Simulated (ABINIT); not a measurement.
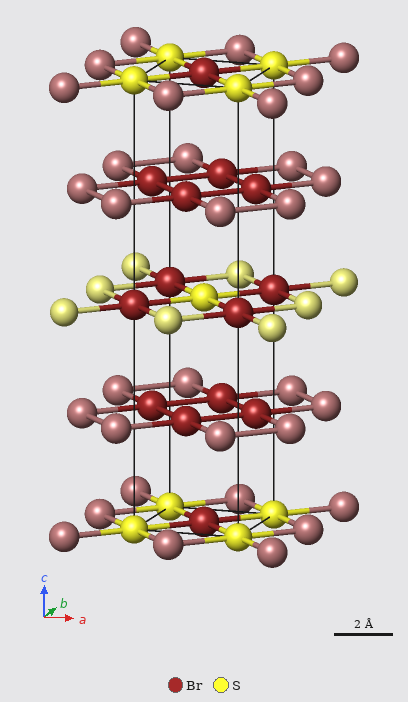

Figure 1. The structure (ball-and-stick view of the cell 2 times as large as that of the calculation, set on its symmetry axes, seen slightly off an axis; neighbours outside the cell are drawn fainter). An atom can appear more than once, as a periodic image. Near neighbours in the periodic cell (some may lie outside the picture): Br has 4 S at 2.71 Å; Br has 4 Br at 2.71 Å; S has 4 Br at 2.71 Å.

**Positron calculation of SBr3 (part 1 of 2)**

SBr3 (I4/mmm, 4 atoms in the cell), computed with Kohn-Sham DFT of a periodic cell, LDA-PZ, JTH PAW LDA v2.0, no spin polarisation (ABINIT 10.8.3).

The structure derives from a Materials Project entry. The geometry was changed: volume scaled by 0.96.

The program's output
```
.Version 10.8.3 of ABINIT
 DATASET    1 : space group I4/m m m (#139); Bravais tI (body-center tetrag.)
================================================================================
 Values of the parameters that define the memory need for DATASET  1.
     intxc =       0    ionmov =       0      iscf =      17    lmnmax =       8
     lnmax =       4     mgfft =      60  mpssoang =       2    mqgrid =    3001
     natom =       4  nloc_mem =       2    nspden =       1   nspinor =       1
    nsppol =       1      nsym =      16    n1xccc =       1    ntypat =       2
    occopt =       3   xclevel =       1
       mpw =        2220          nfft =      216000          nkpt =          40
 PAW method is used; the additional fine FFT grid is defined by:
   mgfftf=        80    nfftf =    512000
================================================================================
================================================================================

 DATASET    2 : space group I4/m m m (#139); Bravais tI (body-center tetrag.)
================================================================================
 Values of the parameters that define the memory need for DATASET  2.
     intxc =       0    ionmov =       0      iscf =      17    lmnmax =       8
     lnmax =       4     mgfft =      60  mpssoang =       2    mqgrid =    3001
     natom =       4  nloc_mem =       2    nspden =       1   nspinor =       1
    nsppol =       1      nsym =      16    n1xccc =       1    ntypat =       2
    occopt =       2   xclevel =       1
       mpw =        1100          nfft =      216000          nkpt =           1
 PAW method is used; the additional fine FFT grid is defined by:
   mgfftf=        80    nfftf =    512000
================================================================================
================================================================================

--------------------------------------------------------------------------------
------------- Echo of variables that govern the present computation ------------
--------------------------------------------------------------------------------
 -outvars: echo values of preprocessed input variables --------
            acell      1.5980304132E+01  1.5980304132E+01  1.5980304132E+01 Bohr
              amu      7.99040000E+01  3.20660000E+01
          chkprim           0
      chksymtnons           0
             ecut      1.50000000E+01 Hartree
           getden1          0
           getden2          1
              ixc           2
      ixcpositron1          1
      ixcpositron2         11
           jdtset        1    2
           kptopt1          1
           kptopt2          0
         kptrlatt        7    0    0      0    7    0      0    0    7
          kptrlen1     5.06709398E+01
          kptrlen2     3.00000000E+01
            natom           4
            nband1         18
            nband2          1
           ndtset           2
            ngfft          60      60      60
          ngfftdg          80      80      80
             nkpt1         40
             nkpt2          1
            nline1          4
            nline2         10
           nnsclo1          0
           nnsclo2          2
            nstep          80
             nsym          16
           ntypat           2
           occopt1          3
           occopt2          2
        optforces1          2
        optforces2          0
        optstress1          1
        optstress2          0
        pawecutdg      3.00000000E+01 Hartree
         positron1          0
         positron2          1
           prtden1          1
           prtden2          0
        prtebands           0
           prteig           0
            prtwf           0
            rprim     -2.2648835780E-01  2.2648835780E-01  9.4731517860E-01
                       2.2648835780E-01 -2.2648835780E-01  9.4731517860E-01
                       2.2648835780E-01  2.2648835780E-01 -9.4731517860E-01
           shiftk1     0.00000000E+00  0.00000000E+00  0.00000000E+00
           shiftk2     5.00000000E-01  5.00000000E-01  5.00000000E-01
          spgroup         139
           toldfe1     0.00000000E+00 Hartree
           toldfe2     1.00000000E-07 Hartree
           tolsym      1.00000000E-06
           tolvrs1     1.00000000E-10
           tolvrs2     0.00000000E+00
           tsmear1     1.83747000E-03 Hartree
           tsmear2     1.00000000E-02 Hartree
            typat      1  1  1  2
           useylm           1
           xangst     -2.3976562358E-17 -2.3976562358E-17  8.0108881680E+00
                       1.9152790398E+00 -1.1750094465E-16  4.0054440840E+00
                      -1.1750094465E-16  1.9152790398E+00  4.0054440840E+00
                       0.0000000000E+00  0.0000000000E+00  0.0000000000E+00
            xcart     -4.5309136298E-17 -4.5309136298E-17  1.5138384663E+01
                       3.6193528400E+00 -2.2204460493E-16  7.5691923314E+00
                      -2.2204460493E-16  3.6193528400E+00  7.5691923314E+00
                       0.0000000000E+00  0.0000000000E+00  0.0000000000E+00
             xred      5.0000000000E-01  5.0000000000E-01 -1.2518573983E-17
                       2.5000000000E-01  7.5000000000E-01  5.0000000000E-01
                       7.5000000000E-01  2.5000000000E-01  5.0000000000E-01
                       0.0000000000E+00  0.0000000000E+00  0.0000000000E+00
            znucl       35.00000   16.00000

================================================================================

 chkinp: Checking input parameters for consistency, jdtset=   1.

 chkinp: Checking input parameters for consistency, jdtset=   2.

================================================================================
== DATASET  1 ==================================================================

--- !DatasetInfo
iteration_state: {dtset: 1, }
dimensions: {natom: 4, nkpt: 40, mband: 18, nsppol: 1, nspinor: 1, nspden: 1, mpw: 2220, }
cutoff_energies: {ecut:  15.0, pawecutdg:  30.0, }
electrons: {nelect:   2.70000000E+01, charge:   0.00000000E+00, occopt:   3.00000000E+00, tsmear:   1.83747000E-03, }
meta: {optdriver: 0, ionmov: 0, optcell: 0, iscf: 17, paral_kgb: 0, }
...

 Exchange-correlation functional for the present dataset will be:
  LDA: Perdew-Zunger-Ceperley-Alder - ixc=2
  J.P.Perdew and A.Zunger, PRB 23, 5048 (1981)

 Real(R)+Recip(G) space primitive vectors, cartesian coordinates (Bohr,Bohr^-1):
 R(1)= -3.6193528  3.6193528 15.1383847  G(1)=  0.0000000  0.1381462  0.0330286
 R(2)=  3.6193528 -3.6193528 15.1383847  G(2)=  0.1381462  0.0000000  0.0330286
 R(3)=  3.6193528  3.6193528-15.1383847  G(3)=  0.1381462  0.1381462  0.0000000
 Unit cell volume ucvol=  7.9323410E+02 bohr^3
 Angles (23,13,12)=  1.53819171E+02  1.53819171E+02  3.73624888E+01 degrees

 Coarse grid specifications (used for wave-functions):

 getcut: wavevector=  0.0000  0.0000  0.0000  ngfft=  60  60  60
         ecut(hartree)=     15.000   => boxcut(ratio)=   2.15363

 Fine grid specifications (used for densities):

 getcut: wavevector=  0.0000  0.0000  0.0000  ngfft=  80  80  80
         ecut(hartree)=     30.000   => boxcut(ratio)=   2.03046

--- Pseudopotential description ------------------------------------------------
- pspini: atom type   1  psp file is ./Br.LDA_PW-JTH.xml
 Pseudopotential format is: paw10
 basis_size (lnmax)=  4 (lmn_size=  8), orbitals=   0   0   1   1
 Spheres core radius: rc_sph= 2.20918964
 Shapefunction is BESSEL type: shapef(r,l)=aa(1,l)*jl(q(1,l)*r)+aa(2,l)*jl(q(2,l)*r)
 Radius for shape functions =  2.00422552
 Compensation charge density is not taken into account in XC energy/potential

- pspini: atom type   2  psp file is ./S.LDA_PW-JTH.xml
 Pseudopotential format is: paw10
 basis_size (lnmax)=  4 (lmn_size=  8), orbitals=   0   0   1   1
 Spheres core radius: rc_sph= 1.90380259
 Shapefunction is SIN type: shapef(r)=[sin(pi*r/rshp)/(pi*r/rshp)]**2
 Radius for shape functions =  1.40128485
 Compensation charge density is not taken into account in XC energy/potential

   2.46244214E+03                                ecore*ucvol(ha*bohr**3)
--------------------------------------------------------------------------------

================================================================================

--- !BeginCycle
iteration_state: {dtset: 1, }
solver: {iscf: 17, nstep: 80, nline: 4, wfoptalg: 10, }
tolerances: {tolvrs: 1.00E-10, }
...

     iter   Etot(hartree)      deltaE(h)  residm     nres2
 ETOT  1  -51.393704453742    -5.139E+01 3.203E-02 1.087E+01
 ETOT  2  -51.422732711329    -2.903E-02 1.059E-02 2.467E+00
 ETOT  3  -51.419452659337     3.280E-03 8.764E-04 1.947E-01
 ETOT  4  -51.419170109794     2.825E-04 5.393E-04 1.543E-02
 ETOT  5  -51.419170394946    -2.852E-07 1.285E-04 5.460E-03
 ETOT  6  -51.419165068333     5.327E-06 6.910E-05 6.068E-04
 ETOT  7  -51.419164948884     1.194E-07 5.803E-05 1.165E-04
 ETOT  8  -51.419165094853    -1.460E-07 5.679E-05 5.923E-06
 ETOT  9  -51.419165104289    -9.435E-09 5.357E-05 3.678E-07
 ETOT 10  -51.419165105003    -7.148E-10 3.883E-05 2.781E-08
 ETOT 11  -51.419165105033    -2.905E-11 4.084E-05 2.304E-09
 ETOT 12  -51.419165105034    -1.073E-12 2.288E-05 3.549E-10
 ETOT 13  -51.419165105034    -9.948E-14 2.691E-05 2.335E-11

 At SCF step   13       nres2   =  2.34E-11 < tolvrs=  1.00E-10 =>converged.

 Cartesian components of stress tensor (hartree/bohr^3)
  sigma(1 1)=  6.06688247E-05  sigma(3 2)=  0.00000000E+00
  sigma(2 2)=  6.06688247E-05  sigma(3 1)=  0.00000000E+00
  sigma(3 3)=  4.60321258E-05  sigma(2 1)=  0.00000000E+00

--- !ResultsGS
iteration_state: {dtset: 1, }
comment   : Summary of ground state results
lattice_vectors:
- [ -3.6193528,   3.6193528,  15.1383847, ]
- [  3.6193528,  -3.6193528,  15.1383847, ]
- [  3.6193528,   3.6193528, -15.1383847, ]
lattice_lengths: [  15.98030,   15.98030,   15.98030, ]
lattice_angles: [153.819, 153.819,  37.362, ] # degrees, (23, 13, 12)
lattice_volume:   7.9323410E+02
convergence: {deltae: -9.948E-14, res2:  2.335E-11, residm:  2.691E-05, diffor: null, }
etotal    :  -5.14191651E+01
entropy   :   0.00000000E+00
fermie    :  -3.84989006E-03
cartesian_stress_tensor: # hartree/bohr^3
- [  6.06688247E-05,   0.00000000E+00,   0.00000000E+00, ]
- [  0.00000000E+00,   6.06688247E-05,   0.00000000E+00, ]
- [  0.00000000E+00,   0.00000000E+00,   4.60321258E-05, ]
pressure_GPa:  -1.6414E+00
xred      :
- [  5.0000E-01,   5.0000E-01,  -1.2519E-17, Br]
- [  2.5000E-01,   7.5000E-01,   5.0000E-01, Br]
- [  7.5000E-01,   2.5000E-01,   5.0000E-01, Br]
- [  0.0000E+00,   0.0000E+00,   0.0000E+00,  S]
cartesian_forces: # hartree/bohr
- [  5.44890855E-32,  -0.00000000E+00,   1.30274947E-32, ]
- [ -1.03529262E-30,  -8.71825368E-31,  -3.90824842E-32, ]
- [  9.26314453E-31,   8.71825368E-31,   1.30274947E-32, ]
- [  5.44890855E-32,  -0.00000000E+00,   1.30274947E-32, ]
force_length_stats: {min:   5.60247807E-32, max:   1.35404495E-30, mean:   6.84555432E-31, }
...

 Integrated electronic density in atomic spheres:
 ------------------------------------------------
 Atom  Sphere_radius  Integrated_density
    1        2.20919          4.75474588
    2        2.20919          4.81816849
    3        2.20919          4.81816849
    4        1.90380          3.37590039

================================================================================

 ----iterations are completed or convergence reached----

 Mean square residual over all n,k,spin=   52.282E-09; max=  26.914E-06
 reduced coordinates (array xred) for    4 atoms
       0.500000000000      0.500000000000     -0.000000000000
       0.250000000000      0.750000000000      0.500000000000
       0.750000000000      0.250000000000      0.500000000000
       0.000000000000      0.000000000000      0.000000000000
 rms dE/dt=  2.6164E-30; max dE/dt=  6.3109E-30; dE/dt below (all hartree)
    1       0.000000000000      0.000000000000      0.000000000000
    2       0.000000000000      0.000000000000      0.000000000000
    3       0.000000000000      0.000000000000     -0.000000000000
    4       0.000000000000      0.000000000000      0.000000000000

 cartesian coordinates (angstrom) at end:
    1     -0.00000000000000    -0.00000000000000     8.01088816803344
    2      1.91527903984262    -0.00000000000000     4.00544408401672
    3     -0.00000000000000     1.91527903984262     4.00544408401672
    4      0.00000000000000     0.00000000000000     0.00000000000000

 cartesian forces (hartree/bohr) at end:
    1      0.00000000000000    -0.00000000000000     0.00000000000000
    2     -0.00000000000000    -0.00000000000000    -0.00000000000000
    3      0.00000000000000     0.00000000000000     0.00000000000000
    4      0.00000000000000    -0.00000000000000     0.00000000000000
 frms,max,avg= 5.3681335E-31 1.0352926E-30   0.000E+00  0.000E+00  0.000E+00 h/b
```

The ABINIT run behind this (4 atoms in its input) needed 2.7 min of wall time on one thread of Intel Xeon Platinum 8488C (Sapphire Rapids). The command was `abinit run.abi > log 2>&1`. The host was shared, so the time is rough.
